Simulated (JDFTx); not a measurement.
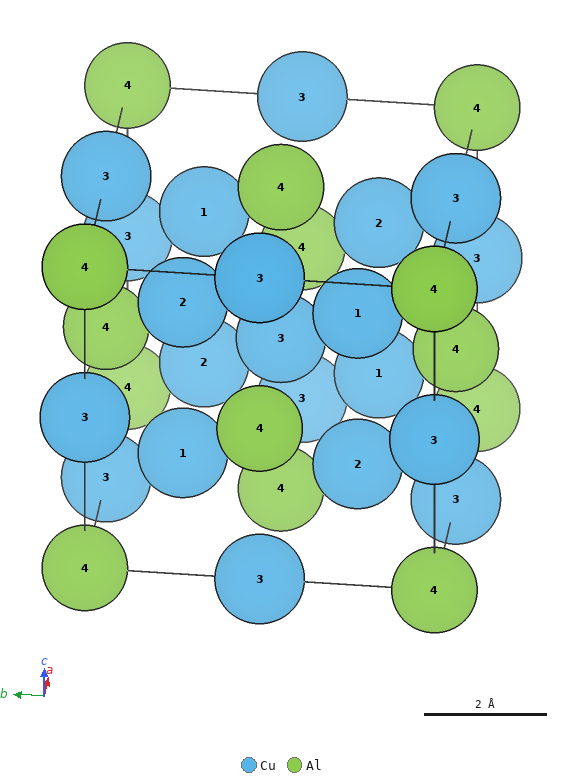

Fig. 1: The structure (spheres-only view of the cell 4 times as large as that of the calculation, set on its symmetry axes, seen at an oblique angle; atoms are numbered from 1 in the order of the input). An atom can appear more than once, as a periodic image.

**Single-point calculation, with input and output: AlCu3**

The run: single-point calculation of AlCu3 (Fm-3m, 4 atoms in the cell). Method and program: Kohn-Sham DFT of a periodic cell, PBEsol, PseudoDojo-SR-PBEsol-0.4.1-standard, no spin polarisation (JDFTx 1.7.0 (patched build)).

The structure derives from a Materials Project entry.

Input file
```
lattice \
    0.0000000000     5.4575498122     5.4575498122 \
    5.4575498122     0.0000000000     5.4575498122 \
    5.4575498122     5.4575498122     0.0000000000
coords-type Lattice
ion Cu     0.7500000000     0.7500000000     0.7500000000 1
ion Cu     0.2500000000     0.2500000000     0.2500000000 1
ion Cu     0.5000000000     0.5000000000     0.5000000000 1
ion Al     0.0000000000     0.0000000000     0.0000000000 1

ion-species pseudo/Cu.upf
ion-species pseudo/Al.upf
elec-cutoff 46 368
elec-ex-corr gga-PBEsol
kpoint-folding 8 8 8
elec-smearing Fermi 0.0018374661
elec-n-bands 39
electronic-SCF nIterations 100 energyDiffThreshold 1e-09
electronic-minimize nIterations 30 energyDiffThreshold 1e-7
converge-empty-states yes
forces-output-coords Cartesian

dump-name run.$VAR
dump End Ecomponents EigStats BandEigs Kpoints Forces Stress
```

Hardware: 1 thread of Intel Xeon (Sapphire Rapids), 32 GiB of memory available, shared host.

Command:
```bash
jdftx -c 1 -i AlCu3.in -o AlCu3.out
```

What the program printed
```
*************** JDFTx 1.7.0 (patched build) ***************

Input parsed successfully to the following command list (including defaults):
[... the input with its defaults ...]

---------- Setting up symmetries ----------

Found 48 point-group symmetries of the bravais lattice
Found 48 space-group symmetries with basis
Applied RMS atom displacement 0 bohrs to make symmetries exact.

---------- Initializing the Grid ----------
R =
[            0      5.45755      5.45755  ]
[      5.45755            0      5.45755  ]
[      5.45755      5.45755            0  ]
unit cell volume = 325.105
G =
[  -0.575642   0.575642   0.575642  ]
[   0.575642  -0.575642   0.575642  ]
[   0.575642   0.575642  -0.575642  ]
Minimum fftbox size, Smin = [  68  68  68  ]
Chosen fftbox size, S = [  70  70  70  ]

---------- Initializing tighter grid for wavefunction operations ----------
R =
[            0      5.45755      5.45755  ]
[      5.45755            0      5.45755  ]
[      5.45755      5.45755            0  ]
unit cell volume = 325.105
G =
[  -0.575642   0.575642   0.575642  ]
[   0.575642  -0.575642   0.575642  ]
[   0.575642   0.575642  -0.575642  ]
Minimum fftbox size, Smin = [  48  48  48  ]
Chosen fftbox size, S = [  48  48  48  ]

---------- Exchange Correlation functional ----------
Initalized PBEsol GGA exchange.
Initalized PBEsol GGA correlation.

---------- Setting up pseudopotentials ----------
Width of ionic core gaussian charges (only for fluid interactions / plotting) set to 0

Reading pseudopotential file 'pseudo/Cu.upf':
  'Cu' pseudopotential, 'PBESOL' functional
  Generated using ONCVPSP code by D. R. Hamann
  19 valence electrons, 4 orbitals, 6 projectors, 1001 radial grid points, with lMax = 2
    3S    l: 0   occupation:  2.0   eigenvalue: -4.204292
    3P    l: 1   occupation:  6.0   eigenvalue: -2.645923
    3D    l: 2   occupation: 10.0   eigenvalue: -0.185942
    4S    l: 0   occupation:  1.0   eigenvalue: -0.169360
  Core radius for overlap checks: 1.70 bohrs.

Reading pseudopotential file 'pseudo/Al.upf':
  'Al' pseudopotential, 'PBESOL' functional
  Generated using ONCVPSP code by D. R. Hamann
  3 valence electrons, 2 orbitals, 6 projectors, 1001 radial grid points, with lMax = 2
    3S    l: 0   occupation:  2.0   eigenvalue: -0.283523
    3P    l: 1   occupation:  1.0   eigenvalue: -0.098840
  Core radius for overlap checks: 1.74 bohrs.

Initialized 2 species with 4 total atoms.

Folded 1 k-points by 8x8x8 to 512 k-points.

---------- Setting up k-points, bands, fillings ----------
Reduced to 29 k-points under symmetry.
Computing the number of bands and number of electrons
Calculating initial fillings.
nElectrons:  60.000000   nBands: 39   nStates: 29

----- Setting up reduced wavefunction bases (one per k-point) -----
average nbasis = 4843.611 , ideal nbasis = 4844.555

---------- Setting up ewald sum ----------
Optimum gaussian width for ewald sums = 2.208293 bohr.
Real space sum over 1331 unit cells with max indices [  5  5  5  ]
Reciprocal space sum over 3375 terms with max indices [  7  7  7  ]

---------- Allocating electronic variables ----------
Initializing wave functions:  linear combination of atomic orbitals
Note: number of bands (39) exceeds available atomic orbitals (34)
Cu pseudo-atom occupations:   s ( 2 1 )  p ( 6 )  d ( 10 )
Al pseudo-atom occupations:   s ( 2 )  p ( 1 )
	FillingsUpdate:  mu: +0.588076023  nElectrons: 60.000000
LCAOMinimize: Iter:   0  F: -558.1866359367417090  |grad|_K:  4.627e-03  alpha:  1.000e+00
	FillingsUpdate:  mu: +0.625461383  nElectrons: 60.000000
LCAOMinimize: Iter:   1  F: -558.3283204770725661  |grad|_K:  1.065e-03  alpha:  4.708e-01  linmin:  2.938e-01  cgtest: -1.197e+00
LCAOMinimize: 	Bad step direction: g.d > 0.
[... 11 lines of inner loops ...]
LCAOMinimize: Iter:   6  F: -558.3391581608708520  |grad|_K:  2.150e-06  alpha:  6.656e-01  linmin:  5.065e-04  cgtest: -1.958e-02
	FillingsUpdate:  mu: +0.611147029  nElectrons: 60.000000
LCAOMinimize: Iter:   7  F: -558.3391581924862521  |grad|_K:  4.766e-07  alpha:  3.104e-01  linmin:  3.165e-04  cgtest:  2.378e-03
LCAOMinimize: Converged (|Delta F|<1.000000e-06 for 2 iters).

-------- Electronic minimization -----------
Will mix electronic density at each iteration.
	FillingsUpdate:  mu: +0.611147029  nElectrons: 60.000000
	FillingsUpdate:  mu: +0.582021239  nElectrons: 60.000000
SCF: Cycle:  0   F: -558.465942241861285   dF: -1.268e-01   |Residual|: 7.028e-02   |deigs|: 1.411e-01
	FillingsUpdate:  mu: +0.577911914  nElectrons: 60.000000
SCF: Cycle:  1   F: -558.469966602271256   dF: -4.024e-03   |Residual|: 4.277e-02   |deigs|: 8.089e-03
	FillingsUpdate:  mu: +0.578735259  nElectrons: 60.000000
SCF: Cycle:  2   F: -558.470268750077707   dF: -3.021e-04   |Residual|: 2.002e-02   |deigs|: 3.956e-03
	FillingsUpdate:  mu: +0.577943056  nElectrons: 60.000000
SCF: Cycle:  3   F: -558.470553403938652   dF: -2.847e-04   |Residual|: 8.634e-03   |deigs|: 2.443e-03
	FillingsUpdate:  mu: +0.577791241  nElectrons: 60.000000
SCF: Cycle:  4   F: -558.470642657463259   dF: -8.925e-05   |Residual|: 3.045e-03   |deigs|: 9.459e-04
	FillingsUpdate:  mu: +0.577847968  nElectrons: 60.000000
SCF: Cycle:  5   F: -558.470644086432685   dF: -1.429e-06   |Residual|: 1.903e-03   |deigs|: 1.485e-04
	FillingsUpdate:  mu: +0.577823988  nElectrons: 60.000000
SCF: Cycle:  6   F: -558.470644901045830   dF: -8.146e-07   |Residual|: 3.885e-04   |deigs|: 9.367e-05
	FillingsUpdate:  mu: +0.577829770  nElectrons: 60.000000
SCF: Cycle:  7   F: -558.470645016597018   dF: -1.156e-07   |Residual|: 2.494e-04   |deigs|: 7.445e-05
	FillingsUpdate:  mu: +0.577827056  nElectrons: 60.000000
SCF: Cycle:  8   F: -558.470645082017882   dF: -6.542e-08   |Residual|: 8.829e-05   |deigs|: 4.666e-05
	FillingsUpdate:  mu: +0.577825668  nElectrons: 60.000000
SCF: Cycle:  9   F: -558.470645091173537   dF: -9.156e-09   |Residual|: 9.747e-05   |deigs|: 4.672e-05
	FillingsUpdate:  mu: +0.577827237  nElectrons: 60.000000
SCF: Cycle: 10   F: -558.470645095845271   dF: -4.672e-09   |Residual|: 3.722e-05   |deigs|: 4.172e-05
	FillingsUpdate:  mu: +0.577828179  nElectrons: 60.000000
SCF: Cycle: 11   F: -558.470645097788520   dF: -1.943e-09   |Residual|: 1.796e-05   |deigs|: 3.457e-05
	FillingsUpdate:  mu: +0.577827403  nElectrons: 60.000000
SCF: Cycle: 12   F: -558.470645098247019   dF: -4.585e-10   |Residual|: 1.001e-05   |deigs|: 2.685e-05
	FillingsUpdate:  mu: +0.577827412  nElectrons: 60.000000
SCF: Cycle: 13   F: -558.470645098282375   dF: -3.536e-11   |Residual|: 1.512e-05   |deigs|: 2.081e-05
SCF: Converged (|Delta E|<1.000000e-09 for 2 iters).

Setting wave functions to eigenvectors of Hamiltonian
Converging empty states (this may take a while): |deigs|: 1.387e-04

# Stress tensor in Cartesian coordinates [Eh/a0^3]:
[  3.46244e-05            0            0  ]
[            0  3.46244e-05            0  ]
[            0            0  3.46244e-05  ]

# Ionic positions in lattice coordinates:
ion Cu   0.750000000000000   0.750000000000000   0.750000000000000 1
ion Cu   0.250000000000000   0.250000000000000   0.250000000000000 1
ion Cu   0.500000000000000   0.500000000000000   0.500000000000000 1
ion Al   0.000000000000000   0.000000000000000   0.000000000000000 1

# Forces in Cartesian coordinates:
force Cu  -0.000000000000000   0.000000000000000  -0.000000000000000 1
force Cu   0.000000000000000  -0.000000000000000  -0.000000000000000 1
force Cu  -0.000000000000000   0.000000000000000  -0.000000000000000 1
force Al  -0.000000000000000   0.000000000000000   0.000000000000000 1

# Energy components:
   Eewald =     -332.4991648415933696
       EH =      199.3379368433538161
     Eloc =     -528.9177118979848728
      Enl =      -99.7485716710828001
      Exc =      -70.4522789179356579
 Exc_core =       12.2519521757892260
       KE =      261.5573122968438611
-------------------------------------
     Etot =     -558.4705260126098665
       TS =        0.0001190856725632
-------------------------------------
        F =     -558.4706450982823753

IonicMinimize: Iter:   0  F: -558.470645098282375  |grad|_K:       -nan
IonicMinimize: None of the convergence criteria satisfied after 0 iterations.

#--- Lowdin population analysis ---
# oxidation-state Cu +0.554 +0.554 +0.472
# oxidation-state Al -1.151

Dumping 'run.eigStats' ...
	eMin: -3.570848 at state 0 ( [ +0.000000 +0.000000 +0.000000 ] spin 0 )
	HOMO: +0.573289 at state 13 ( [ +0.000000 +0.250000 +0.375000 ] spin 0 )
	mu  : +0.577828
	LUMO: +0.582995 at state 6 ( [ +0.000000 +0.125000 +0.250000 ] spin 0 )
	eMax: +1.103625 at state 15 ( [ +0.000000 +0.250000 -0.375000 ] spin 0 )
	HOMO-LUMO gap: +0.009707
	Optical gap  : +0.031122 at state 22 ( [ +0.125000 +0.250000 +0.500000 ] spin 0 )
Done!
```

Key numbers

```csv
quantity,value
outcome,converged
space group (tolerance 0.01 Å),Fm-3m (225)
electrons treated,60
free energy,−15196.7604 eV
Fermi energy,15.723 eV
gap on the k-point mesh,none (metallic)
pressure,−1.02 GPa
largest force (length of the vector),under 0.001 eV/Å
wall time,3 min
peak memory,0.31 GiB
```
